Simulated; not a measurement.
**GeH5NSTe: a spread of methods and bases**

Aim: run GeH5NSTe under a spread of inputs, and see what each costs and gives.

Method: the settings change from run to run; program: unnamed code, Gaussian basis.

## Step 1: The geometry

An earlier PBE0-D4 in a triple-zeta def2 set relaxation fixed the geometry. Te takes a core potential in def2 sets; no spin-orbit term is included.

SMILES `[NH2][GeH]([SH])[TeH]`, 9 atoms, charge 0, spin multiplicity 1.

Atoms are counted from 1 here; the program's logs count them from 0.

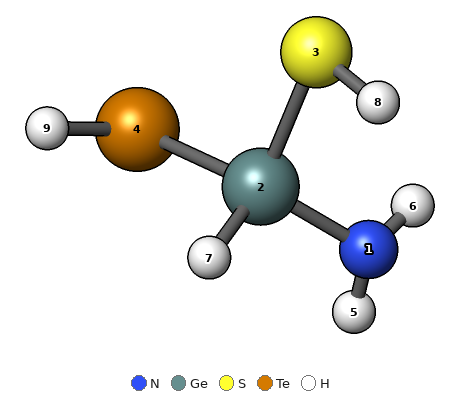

The geometry (nitrogen blue, germanium teal, sulfur yellow, tellurium orange, hydrogen white); atoms are numbered from 1 in the order of the file.

## Step 2: B2PLYP/def2-SVP

Options: unrestricted orbitals.

in.yaml reads:

```yaml
crystal:
  periodic: [false, false, false]
  atoms:
    - {symbol: N, position_ang: [-0.055874, 1.530240, 0.580134]}
    - {symbol: Ge, position_ang: [0.254191, -0.179432, 0.005451]}
    - {symbol: S, position_ang: [-1.161735, -1.474161, 1.117146]}
    - {symbol: Te, position_ang: [-0.218396, -0.539973, -2.496295]}
    - {symbol: H, position_ang: [0.509208, 2.240439, 0.133726]}
    - {symbol: H, position_ang: [-1.028710, 1.802953, 0.545416]}
    - {symbol: H, position_ang: [1.724246, -0.517249, 0.301173]}
    - {symbol: H, position_ang: [-0.731118, -1.059338, 2.322959]}
    - {symbol: H, position_ang: [0.796787, -1.849779, -2.526710]}
basis:
  gaussian: {orbitals: def2-SVP}
magnetization: {spin_polarized: true, initial_magnetization: 0}
hamiltonian: {xc: {name: B2PLYP}}
```

The run is started by

```bash
> dft run in.yaml --threads 4 --pin off --events-out ev --progress --plain --max-ram 10444MiB
```

Output:

```text
Functional definition: B2PLYP
  name "B2PLYP"
  cite "Grimme, J. Chem. Phys. 124, 034108 (2006) doi:10.1063/1.2148954"
  cite "Becke, Phys. Rev. A 38, 3098 (1988) doi:10.1103/PhysRevA.38.3098"
  cite "Lee, Yang & Parr, Phys. Rev. B 37, 785 (1988) doi:10.1103/PhysRevB.37.785"
  parameter a = 0.53
  parameter c = 0.27
  exchange = (1 - a)*b88_x + a*exact_x
  correlation = (1 - c)*lyp_c + c*(mp2_os + mp2_ss)
1208 factors; integrals over basis functions are off by at most 1.3e-3 eV
mean field evaluation 1: about -76174.8957 eV, gradient 3.1e1 eV
mean field evaluation 2: about -76174.9327 eV, gradient 3.1e1 eV
mean field evaluation 4: about -76178.7140 eV, gradient 2.3e0 eV
mean field evaluation 8: about -76178.7461 eV, gradient 7.6e-2 eV
mean field evaluation 16: about -76178.7461 eV, gradient 1.6e-5 eV
mean field -76178.74612119 eV, -2799.5172841451 hartree, gradient 4.3e-6 eV, S^2 0.000000; 0 other end points of the search recorded, 0 dependent functions left out
19 core orbitals not correlated: weight in the atoms' cores, before any rotation towards them, 1.000 or more for the frozen orbitals, at most 0.000 for the correlated occupied ones
reference -76178.74628985 eV, -2799.5172903431 hartree; 23, 23 occupied and 73, 73 virtual orbitals, 1208 factors
second order -21.88268877 eV of doubles, -0.00000000 eV of singles
Total energy: -76184.65461581 eV, -2799.7344173176 hartree
```

It took 3.9 s on 4 threads, shared host.

⟨S²⟩ 0.000.

## Step 3: r2SCAN0/STO-3G

Set apart from the defaults: charge +1, multiplicity 2, coordinates scaled by 1.05, D3(BJ) with three-body dispersion.

in.yaml reads:

```yaml
crystal:
  periodic: [false, false, false]
  atoms:
    - {symbol: N, position_ang: [-0.058668, 1.606752, 0.609141]}
    - {symbol: Ge, position_ang: [0.266901, -0.188404, 0.005724]}
    - {symbol: S, position_ang: [-1.219821, -1.547869, 1.173003]}
    - {symbol: Te, position_ang: [-0.229315, -0.566972, -2.621110]}
    - {symbol: H, position_ang: [0.534669, 2.352461, 0.140412]}
    - {symbol: H, position_ang: [-1.080145, 1.893101, 0.572687]}
    - {symbol: H, position_ang: [1.810458, -0.543112, 0.316232]}
    - {symbol: H, position_ang: [-0.767673, -1.112305, 2.439107]}
    - {symbol: H, position_ang: [0.836626, -1.942268, -2.653046]}
basis:
  gaussian: {orbitals: STO-3G}
total_charge: 1
magnetization: {spin_polarized: true, initial_magnetization: 1}
hamiltonian: {xc: {name: r2SCAN0}, dispersion: d3bjatm}
```

Launched as before.

Output (excerpt; [...] marks lines left out):

```text
Functional definition: r2SCAN0
  name "r2SCAN0"
  cite "Bursch, Neugebauer, Ehlert & Grimme, J. Chem. Phys. 156, 134105 (2022) doi:10.1063/5.0086040"
  cite "Furness, Kaplan, Ning, Perdew & Sun, J. Phys. Chem. Lett. 11, 8208 (2020) doi:10.1021/acs.jpclett.0c02405"
  cite "Furness, Kaplan, Ning, Perdew & Sun, J. Phys. Chem. Lett. 11, 9248 (2020) doi:10.1021/acs.jpclett.0c03077"
  parent r2scan
[...]
697 factors; integrals over basis functions are off by at most 2.5e-5 eV
[...]
mean field -246352.58493015 eV, -9053.2905124034 hartree, gradient 1.7e-5 eV, S^2 0.765062; 5 other end points of the search recorded, 0 dependent functions left out
reference -246352.58493615 eV, -9053.2905126240 hartree; 56, 55 occupied and 8, 9 virtual orbitals, 697 factors
Total energy: -246352.67558440 eV, -9053.2938438858 hartree
```

Run time: 12 s. Hardware: 4 threads, shared host.

⟨S²⟩ 0.765.

## Step 4: B3LYP5/def2-TZVPD

This run has multiplicity 3, a grid of angular degree 11, relativity set to scalar.

in.yaml reads:

```yaml
crystal:
  periodic: [false, false, false]
  atoms:
    - {symbol: N, position_ang: [-0.055874, 1.530240, 0.580134]}
    - {symbol: Ge, position_ang: [0.254191, -0.179432, 0.005451]}
    - {symbol: S, position_ang: [-1.161735, -1.474161, 1.117146]}
    - {symbol: Te, position_ang: [-0.218396, -0.539973, -2.496295]}
    - {symbol: H, position_ang: [0.509208, 2.240439, 0.133726]}
    - {symbol: H, position_ang: [-1.028710, 1.802953, 0.545416]}
    - {symbol: H, position_ang: [1.724246, -0.517249, 0.301173]}
    - {symbol: H, position_ang: [-0.731118, -1.059338, 2.322959]}
    - {symbol: H, position_ang: [0.796787, -1.849779, -2.526710]}
basis:
  gaussian: {orbitals: def2-TZVPD, final_grid: {core_spheres: 5, valence_spheres: 4, degree: 11}}
magnetization: {spin_polarized: true, initial_magnetization: 2}
hamiltonian: {xc: {name: B3LYP5}, pseudopotentials: {relativity: scalar}}
output: {forces: true}
```

Same command.

Output (excerpt; [...] marks lines left out):

```text
Functional definition: B3LYP5
  name "B3LYP5"
  cite "Stephens, Devlin, Chabalowski & Frisch, J. Phys. Chem. 98, 11623 (1994) doi:10.1021/j100096a001"
  cite "Becke, Phys. Rev. A 38, 3098 (1988) doi:10.1103/PhysRevA.38.3098"
  cite "Lee, Yang & Parr, Phys. Rev. B 37, 785 (1988) doi:10.1103/PhysRevB.37.785"
  cite "Vosko, Wilk & Nusair, Can. J. Phys. 58, 1200 (1980) doi:10.1139/p80-159"
[...]
1621 factors; their error is unknown
[...]
mean field -76707.11494846 eV, -2818.9344804060 hartree, gradient 3.9e-5 eV, S^2 2.004180; 9 other end points of the search recorded, 0 dependent functions left out
[...]
reference -76707.11528422 eV, -2818.9344927448 hartree; 43, 41 occupied and 198, 200 virtual orbitals, 1621 factors
Total energy: -76707.11528422 eV, -2818.9344927448 hartree
Relativity: scalar
Atom 0 at    -0.055874     1.530240     0.580134 Å, force    -0.086857     0.235905    -0.022022 eV/Å
Atom 1 at     0.254191    -0.179432     0.005451 Å, force     0.823744    -0.305347     1.209337 eV/Å
Atom 2 at    -1.161735    -1.474161     1.117146 Å, force    -0.473200    -0.433421     0.596182 eV/Å
Atom 3 at    -0.218396    -0.539973    -2.496295 Å, force    -1.877904     1.284955    -2.779222 eV/Å
Atom 4 at     0.509208     2.240439     0.133726 Å, force     0.095167     0.150566     0.126447 eV/Å
Atom 5 at    -1.028710     1.802953     0.545416 Å, force    -0.031221     0.076516    -0.021245 eV/Å
Atom 6 at     1.724246    -0.517249     0.301173 Å, force     0.497723     0.048598     0.267544 eV/Å
Atom 7 at    -0.731118    -1.059338     2.322959 Å, force    -0.047295     0.016389    -0.067469 eV/Å
Atom 8 at     0.796787    -1.849779    -2.526710 Å, force     1.099844    -1.074163     0.690448 eV/Å
Dipole moment:     0.069219     0.320739    -0.236221 e Å
```

Run time: 25 s. Hardware: 4 threads, shared host; peak memory 1.3 GiB.

Largest force 3.592 eV/Å, dipole 1.94 D, ⟨S²⟩ 2.004.

## Step 5: B2GP-PLYP/def2-SVPD

This run has the search for lower states set to off.

Changes to in.yaml since step 4:

```diff
@@ -13,5 +13,4 @@
 basis:
-  gaussian: {orbitals: def2-TZVPD, final_grid: {core_spheres: 5, valence_spheres: 4, degree: 11}}
-magnetization: {spin_polarized: true, initial_magnetization: 2}
-hamiltonian: {xc: {name: B3LYP5}, pseudopotentials: {relativity: scalar}}
-output: {forces: true}
+  gaussian: {orbitals: def2-SVPD}
+hamiltonian: {xc: {name: B2GP-PLYP}}
+scf: {lower_state_search: off}
```

The command is unchanged.

Output (excerpt; [...] marks lines left out):

```text
Functional definition: B2GP-PLYP
  name "B2GP-PLYP"
  cite "Karton, Tarnopolsky, Lamère, Schatz & Martin, J. Phys. Chem. A 112, 12868 (2008) doi:10.1021/jp801805p"
  cite "Becke, Phys. Rev. A 38, 3098 (1988) doi:10.1103/PhysRevA.38.3098"
  cite "Lee, Yang & Parr, Phys. Rev. B 37, 785 (1988) doi:10.1103/PhysRevB.37.785"
[...]
1649 factors; integrals over basis functions are off by at most 1.2e-3 eV
[...]
mean field -76170.12820965 eV, -2799.2005817374 hartree, gradient 4.1e-6 eV, S^2 0.000000; 0 other end points of the search recorded, 0 dependent functions left out
19 core orbitals not correlated: weight in the atoms' cores, before any rotation towards them, 1.000 or more for the frozen orbitals, at most 0.000 for the correlated occupied ones
reference -76170.12836059 eV, -2799.2005872842 hartree; 23, 23 occupied and 118, 118 virtual orbitals, 1649 factors
second order -21.89704567 eV of doubles, -0.00000000 eV of singles
Total energy: -76178.01129703 eV, -2799.4902798552 hartree
Checks for a lower state left out: stability, starts, cluster_reference, orbital_swaps, neighbouring_geometries, increment
```

Run time: 2.9 s. Hardware: 4 threads, shared host.

## Step 6: B2GP-PLYP/def2-SVPD

Set apart from the defaults: coordinates scaled by 0.92, high accuracy, the search for lower states set to light.

in.yaml reads:

```yaml
crystal:
  periodic: [false, false, false]
  atoms:
    - {symbol: N, position_ang: [-0.051404, 1.407821, 0.533723]}
    - {symbol: Ge, position_ang: [0.233856, -0.165077, 0.005015]}
    - {symbol: S, position_ang: [-1.068796, -1.356228, 1.027774]}
    - {symbol: Te, position_ang: [-0.200924, -0.496776, -2.296592]}
    - {symbol: H, position_ang: [0.468472, 2.061204, 0.123028]}
    - {symbol: H, position_ang: [-0.946413, 1.658717, 0.501783]}
    - {symbol: H, position_ang: [1.586306, -0.475869, 0.277079]}
    - {symbol: H, position_ang: [-0.672628, -0.974591, 2.137122]}
    - {symbol: H, position_ang: [0.733044, -1.701796, -2.324573]}
basis:
  gaussian: {orbitals: def2-SVPD}
hamiltonian: {xc: {name: B2GP-PLYP}}
accuracy: high
scf: {lower_state_search: light}
output: {forces: true}
```

The command is unchanged.

Output (excerpt; [...] marks lines left out):

```text
Functional definition: B2GP-PLYP
  name "B2GP-PLYP"
  cite "Karton, Tarnopolsky, Lamère, Schatz & Martin, J. Phys. Chem. A 112, 12868 (2008) doi:10.1021/jp801805p"
  cite "Becke, Phys. Rev. A 38, 3098 (1988) doi:10.1103/PhysRevA.38.3098"
  cite "Lee, Yang & Parr, Phys. Rev. B 37, 785 (1988) doi:10.1103/PhysRevB.37.785"
[...]
3302 factors; integrals over basis functions are off by at most 4.4e-9 eV
[...]
mean field -76168.17343725 eV, -2799.1287451768 hartree, gradient 4.6e-8 eV, S^2 0.000000; 0 other end points of the search recorded, 0 dependent functions left out
19 core orbitals not correlated: weight in the atoms' cores, before any rotation towards them, 1.000 or more for the frozen orbitals, at most 0.000 for the correlated occupied ones
reference -76168.17345854 eV, -2799.1287459591 hartree; 23, 23 occupied and 118, 118 virtual orbitals, 3302 factors
second order -21.68214158 eV of doubles, -0.00000000 eV of singles
[...]
Total energy: -76175.97902951 eV, -2799.4155954014 hartree
Atom 0 at    -0.051404     1.407821     0.533723 Å, force     0.974923     0.189209     3.213511 eV/Å
Atom 1 at     0.233856    -0.165077     0.005015 Å, force     1.607435    -1.661957    -0.920867 eV/Å
Atom 2 at    -1.068796    -1.356228     1.027774 Å, force    -3.899189    -3.721406    -1.271861 eV/Å
Atom 3 at    -0.200924    -0.496776    -2.296592 Å, force    -2.388142     1.940432    -3.295843 eV/Å
Atom 4 at     0.468472     2.061204     0.123028 Å, force     2.867156     3.720807    -1.872721 eV/Å
Atom 5 at    -0.946413     1.658717     0.501783 Å, force    -4.837374     1.542834     0.166930 eV/Å
Atom 6 at     1.586306    -0.475869     0.277079 Å, force     2.655912    -0.648475     0.475388 eV/Å
Atom 7 at    -0.672628    -0.974591     2.137122 Å, force     1.148131     1.099025     3.669846 eV/Å
Atom 8 at     0.733044    -1.701796    -2.324573 Å, force     1.871149    -2.460469    -0.164384 eV/Å
Dipole moment:     0.141521     0.284616     0.046714 e Å
```

Wall time 23 s (4 threads, shared host); peak memory 1 GiB.

Largest force 5.538 eV/Å, dipole 1.54 D.

[end of part 1 of 2]
